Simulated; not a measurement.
MoS2: single-point calculation

MoS2 (R-3m, 3 atoms in the cell), computed with DFT PBE+D3(BJ), scalar-relativistic, plane waves, PAW, PAW set soft_1, spin-polarised.

The structure derives from an entry of the Crystallography Open Database. Figures and captions count atoms from 1; the log counts them from 0 in places.

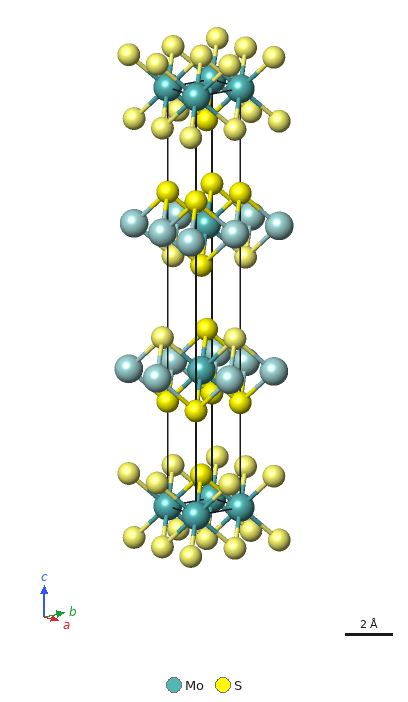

Fig. 1: The structure (ball-and-stick view of the cell 3 times as large as that of the calculation, set on its symmetry axes, seen slightly off an axis; neighbours outside the cell are drawn fainter).

The input:
```yaml
crystal:
  lattice:
    - [1.5855007458, 0.9153892824, 6.115]
    - [-1.5855007458, 0.9153892824, 6.115]
    - [0.0, -1.8307785648, 6.115]
  atoms:
    - { symbol: Mo, position: [0.0, 0.0, 0.0], spin: 1.0 }
    - { symbol: S, position: [0.75, 0.75, 0.75] }
    - { symbol: S, position: [0.25, 0.25, 0.25] }
basis:
  ecutwfc: 420
kpoints:
  mp_grid: { grid: [6, 6, 6] }
hamiltonian:
  xc: pbe
  pseudopotentials: { kind: paw, paw: { folder: soft_1 } }
  dispersion: d3bj
scf:
  occupations: { method: gaussian, width: 0.1 }
  lower_state_search: "off"
output:
  forces: true
  stress: true
  eigenvalues: true
  populations: true
magnetization:
  spin_polarized: true
```

Launched with:
```bash
dft run input.yaml --threads 4 --pin off --max-ram 8192MiB --backend cpu --events-out ev --progress --plain --runs-dir out
```

What the program printed:
```
basis.fft_grid_basis auto: the FFT boxes are laid along the combinations [[1, 0, -1], [0, 1, -1], [0, 0, 1]] of the cell's own vectors, 3.171, 3.171 and 6.383 Å long. The dense box has 24×24×45 points. Along the cell's own vectors, as sized, it would have 45×45×45, 3.52 times as many. Of the 12 symmetry operations that the crystal satisfies within crystal.symmetry.tolerance (time reversal apart; of a slab, those that keep its plane) the dense box along the cell's own vectors carries 12, and the one as laid loses 8 of those. basis.fft_grid_basis: typed keeps the cell's own vectors: state it where this run's energies or levels are differenced outside the engine with another run's, or held beside a run that keeps those vectors.
Engine: dft, x86_64-unknown-linux-gnu
Pseudopotentials: kind: paw
Pseudopotential: Mo, paw, valence charge 14, recommended cutoff 420 eV (normal), [file]
Pseudopotential: S, paw, valence charge 6, recommended cutoff 420 eV (normal), [file]
Functional definition: PBE
  parameter kappa = 0.804
  parameter beta = 0.06672455060314922
  exchange = pbe_x(kappa = kappa, mu = beta*pi^2/3)
  correlation = pbe_c(beta = beta)
Crystal: 3 atoms, lattice volume = 53.250 Å³
Basis set: ecut = 420 eV, 1023 PW (Γ), FFT grids on a1−a3, a2−a3, a3, exchange–correlation on 48×48×90 points (8 copies of the dense FFT grid, shifted against one another)
Bands: 18, of which v1, the nominal top of the filled ones, is band 13 counted from 1 (12 counted from 0)
Symmetry: 12 space group operations
Space group: R-3m (ITA 166), of the structure as read, at distance tolerance 3.8e-5 Å
Magnetic group: BNS 166.97 (UNI 1327), of the structure as read, at distance tolerance 3.8e-5 Å
k-points: 32 of 216
Non-local potential: Mo, projectors of the file, l = 0: 3, l = 1: 2, l = 2: 2, l = 3: 1
Non-local potential: S, projectors of the file, l = 0: 2, l = 1: 2, l = 2: 1
PAW form: soft (Blöchl's): semilocal exchange-correlation on the pseudo side does not see the compensation charge
PAW one-centre angular grid: Mo, 590 points (default); XC on 64 Gauss nodes
PAW one-centre angular grid: S, 110 points (default); XC on 64 Gauss nodes
Initial density: superposition of atomic densities (chi_scale 0.1, normalization cell)
Starting moments: Σ|m| = 1 μB on 1 of 3 sites
Initial wavefunctions: pseudopotential atomic-orbital guess
Functional: x = pbe(κ = 0.804, μ = 0.2195149727645171), c = pbe(β = 0.06672455060314922)
SCF iter   1: F=—  HF=-6764.638763 eV  |F-HF|=—  |Δ(HF+E_count)|=         —  Δρ=6.63e-2 (↑6.63e-2 ↓3.23e-2)  dr2=7.01e0  dr2_m=3.43e-1  M=0.100 μB ∫|m|=0.244 μB  β_m=0.30  ethr=3.10e-3  ⟨swp⟩=6.1  Hψ=6874  notcnv=0
preconditioner: auto → Kerker (q_TF=auto, 2.421 Å⁻¹)  [metal: Δε(μ)=0.088 eV  Ē_g=9.755 eV  σ=0.100 eV  W_gap=0.40  n_scr=16 (ndim 8)  ℏωp=21.6 eV  f_vac=0.002  D(μ)=0.77/eV (n_scr^D=2)]
spin=Collinear: Kerker preconditioning applied to the charge; magnetization (m = ρ↑ − ρ↓) channel mixes plain (no charge-response kernel on spin).
SCF iter   2: F=—  HF=-6763.540976 eV  |F-HF|=—  |Δ(HF+E_count)|=    1.10e0  Δρ=3.88e-2 (↑3.88e-2 ↓2.03e-2)  dr2=1.56e0  dr2_m=1.87e-1  M=0.038 μB ∫|m|=0.209 μB  β_m=0.30  ethr=3.10e-3  ⟨swp⟩=3.7  Hψ=2752  notcnv=0  defer=47
preconditioner: auto → none  [insulator: Δε(μ)=0.158 eV  Ē_g=9.348 eV  σ=0.100 eV  W_gap=0.71  n_scr=16 (ndim 8)  ℏωp=21.6 eV  f_vac=0.002  D(μ)=0.39/eV (n_scr^D=2)  ε∞_Penn≈6.3]
SCF iter   3: F=—  HF=-6763.217811 eV  |F-HF|=—  |Δ(HF+E_count)|=   3.23e-1  Δρ=1.78e-2 (↑1.78e-2 ↓1.50e-2)  dr2=1.11e-1  dr2_m=9.76e-2  M=0.026 μB ∫|m|=0.182 μB  β_m=0.30  ethr=3.10e-3  ⟨swp⟩=2.6  Hψ=2034  notcnv=0  defer=47
SCF iter   4: F=—  HF=-6763.227589 eV  |F-HF|=—  |Δ(HF+E_count)|=   9.78e-3  Δρ=1.28e-2 (↑9.94e-3 ↓1.28e-2)  dr2=2.43e-2  dr2_m=5.27e-2  M=0.022 μB ∫|m|=0.150 μB  β_m=0.30  ethr=4.26e-4  ⟨swp⟩=1.9  Hψ=1803  notcnv=0  defer=45
SCF iter   5: F=—  HF=-6763.241512 eV  |F-HF|=—  |Δ(HF+E_count)|=   1.39e-2  Δρ=8.87e-3 (↑8.87e-3 ↓6.79e-3)  dr2=8.86e-3  dr2_m=2.94e-2  M=0.017 μB ∫|m|=0.119 μB  β_m=0.30  ethr=9.36e-5  ⟨swp⟩=2.5  Hψ=1958  notcnv=0  defer=45
SCF iter   6: F=—  HF=-6763.246058 eV  |F-HF|=—  |Δ(HF+E_count)|=   4.55e-3  Δρ=6.31e-3 (↑5.30e-3 ↓6.31e-3)  dr2=1.43e-3  dr2_m=1.64e-2  M=0.012 μB ∫|m|=0.098 μB  β_m=0.30  ethr=3.41e-5  ⟨swp⟩=2.5  Hψ=1628  notcnv=0  defer=45
SCF iter   7: F=—  HF=-6763.249135 eV  |F-HF|=—  |Δ(HF+E_count)|=   3.08e-3  Δρ=4.45e-3 (↑4.45e-3 ↓4.28e-3)  dr2=4.65e-5  dr2_m=9.29e-3  M=0.008 μB ∫|m|=0.079 μB  β_m=0.30  ethr=5.51e-6  ⟨swp⟩=1.7  Hψ=1468  notcnv=0  defer=45
Mixer restart at iter 7: flushing history
spin-set hold released at iteration 7 (site moments contracting): the magnetisation degrees of freedom join the quasi-Newton model from the next iteration; the mixer history was flushed
SCF iter   8: F=—  HF=-6763.250991 eV  |F-HF|=—  |Δ(HF+E_count)|=   1.86e-3  Δρ=3.36e-3 (↑3.23e-3 ↓3.36e-3)  dr2=4.88e-5  dr2_m=5.29e-3  M=0.006 μB ∫|m|=0.064 μB  β_m=0.65  ethr=1.79e-7  ⟨swp⟩=2.9  Hψ=2184  notcnv=0  defer=45
SCF iter   9: F=—  HF=-6763.256480 eV  |F-HF|=—  |Δ(HF+E_count)|=   5.49e-3  Δρ=2.10e-3 (↑2.10e-3 ↓1.39e-3)  dr2=2.04e-2  dr2_m=6.97e-5  M=0.000 μB ∫|m|=0.014 μB  β_m=0.40  ethr=1.79e-7  ⟨swp⟩=4.3  Hψ=2886  notcnv=0  defer=45  recentre
SCF iter  10: F=—  HF=-6763.253713 eV  |F-HF|=—  |Δ(HF+E_count)|=   2.77e-3  Δρ=3.25e-4 (↑3.08e-4 ↓3.25e-4)  dr2=1.61e-6  dr2_m=4.87e-5  M=-0.001 μB ∫|m|=0.013 μB  β_m=0.70  ethr=1.79e-7  ⟨swp⟩=4.2  Hψ=2868  notcnv=0  defer=46
SCF iter  11: F=—  HF=-6763.253773 eV  |F-HF|=—  |Δ(HF+E_count)|=   6.00e-5  Δρ=1.55e-4 (↑1.52e-4 ↓1.55e-4)  dr2=5.16e-8  dr2_m=1.15e-5  M=-0.000 μB ∫|m|=0.006 μB  β_m=0.85  ethr=6.20e-9  ⟨swp⟩=3.1  Hψ=2443  notcnv=0  defer=46
SCF iter  12: F=—  HF=-6763.253793 eV  |F-HF|=—  |Δ(HF+E_count)|=   1.93e-5  Δρ=1.29e-5 (↑1.21e-5 ↓1.29e-5)  dr2=1.55e-7  dr2_m=4.08e-8  M=-0.000 μB ∫|m|=0.000 μB  β_m=0.79  ethr=1.98e-10  ⟨swp⟩=4.3  Hψ=3386  notcnv=0  defer=46
iter 13 did not close the SCF: its close was put off for a magnetic moment that had not settled (scf_convergence_deferred on its scf_iter line)
SCF iter  13: F=-6763.253793 eV  HF=-6763.253793 eV  |F-HF|=6.76e-9  |Δ(HF+E_count)|=   9.74e-9  Δρ=5.48e-6 (↑5.48e-6 ↓4.30e-6)  dr2=2.46e-8  dr2_m=9.31e-9  M=-0.000 μB ∫|m|=0.000 μB  β_m=0.79  ethr=1.98e-10  ⟨swp⟩=8.0  Hψ=6173  notcnv=0
iter 14 did not close the SCF: its close was put off for a magnetic moment that had not settled (scf_convergence_deferred on its scf_iter line)
SCF iter  14: F=-6763.253793 eV  HF=-6763.253793 eV  |F-HF|=3.22e-9  |Δ(HF+E_count)|=   1.08e-8  Δρ=2.46e-6 (↑1.80e-6 ↓2.46e-6)  dr2=6.18e-9  dr2_m=1.26e-9  M=-0.000 μB ∫|m|=0.000 μB  β_m=0.70  ethr=9.47e-11  ⟨swp⟩=2.5  Hψ=4512  notcnv=0
iter 15 did not close the SCF: its close was put off for a magnetic moment that had not settled (scf_convergence_deferred on its scf_iter line)
SCF iter  15: F=-6763.253793 eV  HF=-6763.253793 eV  |F-HF|=3.73e-11  |Δ(HF+E_count)|=  1.74e-10  Δρ=5.87e-7 (↑3.94e-7 ↓5.87e-7)  dr2=1.36e-10  dr2_m=1.02e-10  M=-0.000 μB ∫|m|=0.000 μB  β_m=0.82  ethr=2.38e-11  ⟨swp⟩=2.0  Hψ=3724  notcnv=0
SCF iter  16: F=-6763.253793 eV  HF=-6763.253793 eV  |F-HF|=1.82e-12  |Δ(HF+E_count)|=  1.56e-10  Δρ=1.23e-7 (↑9.79e-8 ↓1.23e-7)  dr2=6.03e-12  dr2_m=4.83e-12  M=-0.000 μB ∫|m|=0.000 μB  ethr=1.00e-12  ⟨swp⟩=1.0  Hψ=3103  notcnv=0
WARN: the starting moments were not kept: the SCF closed with an absolute magnetisation of 3.1e-6 μB, where they sum to 1 μB in size (1 site). That is at most 0.1 of that sum. Measured as dr2_m measures the in/out step, that magnetisation stands 1.2e-12 eV from none, at or under the dr2_threshold of 1.0e-7 eV: it is no larger than a step whose dr2_m would equal this threshold. The system may hold no moment; this SCF shows only that its start led to no more than that. To try another start: raise the starting moments (crystal.atoms[].spin, magnetization.per_species, magnetization.initial_magnetization, or on a non-collinear deck that types none of these the spinor_matrix: blocks that start its atoms; where the total moment is fixed, keep their sum and leave initial_magnetization as it is; typed ones take the place of any that the run laid by itself, positive ones on a crystal's lanthanoids without a Hubbard term where scf.initial_density.shell_occupations: [] is typed) or, if the notice of its spin-set hold's release reads "site moments contracting" or "site moments show no strong build", lengthen the hold (scf.mixing.spin_hold: { on: { confirm: 4 } }). Each may lead to a state that holds a moment. A second SCF, from the converged charge density, with the starting moments and any scf.initial_density.shell_occupations laid on it anew, would have followed, and was not run: the deck does not ask for one (magnetization.retry_lost_moments is false, the default). To let it run, set magnetization.retry_lost_moments: true and run the deck again, where that key's refused combinations let it; where memory then withholds it, that run's warning says so.
SCF 1 converged in 16 iterations: F = -6763.253793 eV  dr2 = 6.03e-12
  greatest PAW one-centre occupation: 0.999 electrons in one spin orbital (limit 2), on the Mo atom at site 0 (counted from 0), in its partial waves of l = 0
```

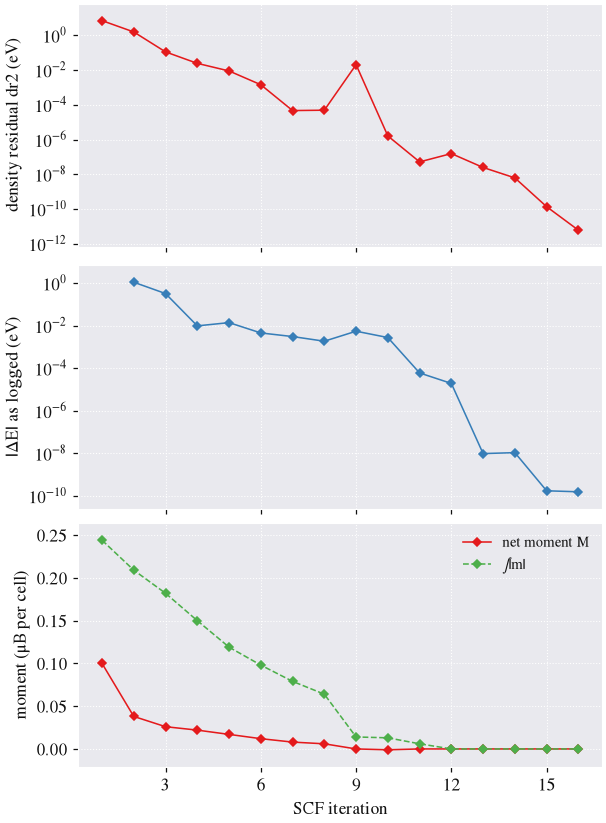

Fig. 2: Convergence of the self-consistent field: density residual dr2, size of the energy change and magnetic moment against the SCF iteration. The residual falls unevenly and jumps up by a factor of two or more 2 times on the way down. The net moment goes from 0.1 to 0.0 μB per cell, and ∫|m| falls to zero.

```
SCF converged after 16 iterations
Magnetization: -0.0000 μB (13.0000 up, 13.0000 down)
Absolute magnetization: 0.0000 μB (∫|ρ↑−ρ↓|, with the PAW one-centre terms)
Spin contamination: 0.0000 ħ² per cell (⟨S²⟩ above its minimum at these occupations)
Per-site moments (μB) at R_I (Å): [(-1.9476947083361295e-7, 0.9838645337942392), (6.16262375976541e-8, 0.9838645337942392), (6.162623756807041e-8, 0.9838645337942398)]
Free energy (F): -6763.253793 eV
Harris-Foulkes:  -6763.253793 eV  (|F-HF|=1.82e-12)
Internal energy: -6763.251102 eV  (E = F + TS)
E sigma→0 (E₀):  -6763.252447 eV
Entropy (-TS):   -0.002691 eV (-0.897 meV/atom)
Fermi energy:    11.039732 eV
--- Per-component energies (eV) ---
  E_band       = -155.206343
  E_kinetic    = 636.756649
  E_local      = -1974.444797  (includes V_loc(G=0)·N_el)
  E_nonlocal   = 217.252276
  E_hartree    = 765.296880
  E_xc         = -355.057326
  E_vxc        = -386.557575  (∫ρ·V_xc dr)
  E_paw        = -4428.833992  (= ΣΔE_a)
  E_vpaw       = -178.806668  (= ΣTr[D̂ρ^β])
  E_aug_tail   = 0.000045  (compensation charges beyond the density's cutoff)
  E_ewald      = -1622.939595
  E_disp       = -1.281241  (pairwise vdW)
  E_smearing   = -0.002691  (= −TS)
  E_closure    = -0.000000  (closes the sum)
  Σ components = -6763.253793   (vs F -6763.253793, Δ=0.00e0)
--- Forces (eV/Å), atoms counted from 1 ---
  atom   1  Mo    -0.00000000     0.00000000    -0.00000000
  atom   2  S      0.00000000    -0.00000000     0.95055478
  atom   3  S      0.00000000     0.00000000    -0.95055478
  max |Σ_I F_I| component: 4.44e-16 eV/Å
--- Stress (GPa, compression-positive) ---
        2.807325       0.000000       0.000000
        0.000000       2.807325       0.000000
        0.000000       0.000000       6.405831
  P = ⅓ Tr σ = 4.0068 GPa (40.068 kbar)
--- Band table (eV; the first three rows and the last of 64) ---
  k-point 0 ↑: bands = ["-50.6103", "-24.6753", "-24.5958", "-24.5958", "-3.9870", "-2.3486", "4.1318", "6.9812", "6.9812", "9.4293", "9.9680", "10.1485", "10.1485", "10.9567", "10.9567", "14.5793", "14.5793", "17.2804"]
  k-point 1 ↑: bands = ["-50.6002", "-24.6968", "-24.6549", "-24.6187", "-3.5458", "-2.2761", "4.6759", "6.2406", "7.1762", "8.2105", "9.2735", "9.5645", "10.0138", "11.4029", "11.8376", "13.9002", "14.3804", "18.6089"]
  k-point 2 ↑: bands = ["-50.5801", "-24.8939", "-24.6643", "-24.6139", "-2.6166", "-1.9643", "5.1201", "5.5805", "6.4815", "7.0680", "8.4184", "9.2780", "9.4308", "12.1427", "12.4073", "14.4902", "14.7346", "17.6641"]
  k-point 31 ↓: bands = ["-50.6103", "-24.6755", "-24.5958", "-24.5958", "-3.7344", "-2.7597", "5.1148", "6.9980", "6.9980", "7.3166", "10.1589", "10.1589", "10.8552", "10.8552", "11.1495", "14.6947", "14.6947", "17.1922"]
--- Löwdin populations: 3 sites ---
  site symbol       q [e]    m [muB]
     0     Mo     13.6991    -0.0000
     1      S      6.0508     0.0000
     2      S      6.0508     0.0000
  spilling = 0.007667 (of n_electrons = 26.000000)
```

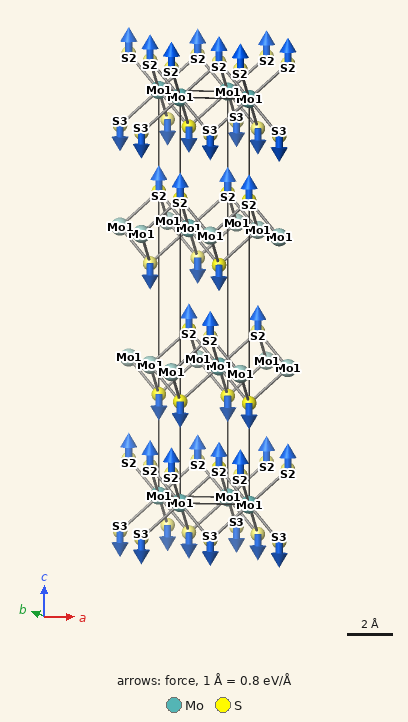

Fig. 3: Forces on the atoms as blue arrows (ball-and-stick view of the cell 3 times as large as that of the calculation, set on its symmetry axes, seen slightly off an axis; neighbours outside the cell are drawn fainter; atoms are numbered from 1 in the order of the input). The largest act on S2, S3 (0.95 eV/Å). The geometry is not a stationary point of this energy.

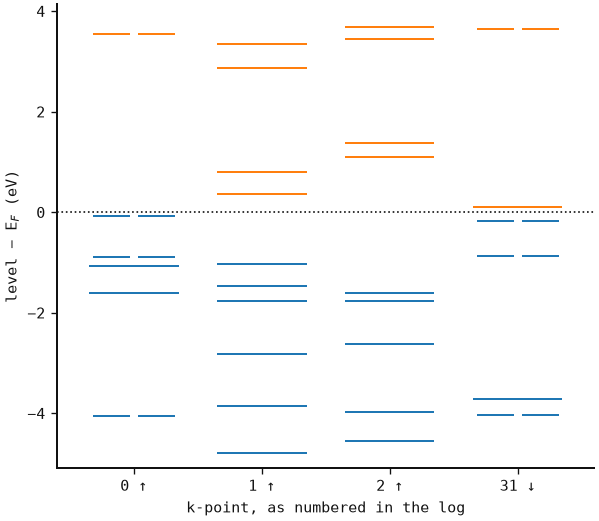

Fig. 4: Kohn–Sham levels near the Fermi level (dotted) at the few k-points that the log prints; levels within 0.02 eV of each other stand side by side. The system is metallic on the full mesh.

Summary:

- outcome: converged
- space group (tolerance 0.01 Å): R-3m (166)
- electrons treated: 26
- free energy: −6763.2538 eV
- Fermi energy: 11.040 eV
- gap on the k-point mesh: none (metallic)
- net moment of the cell: 0.00 μB
- integrated absolute moment: 0.00 μB
- pressure: 4.01 GPa
- largest force (length of the vector): 0.951 eV/Å
- hardware: 4 threads of Intel Xeon (Granite Rapids), 32 GiB of memory available, shared host
- wall time: 1.3 s (CPU time 4 s)
- peak memory: 0.38 GiB

Remarks:

The program warns: some starting moments were not kept.
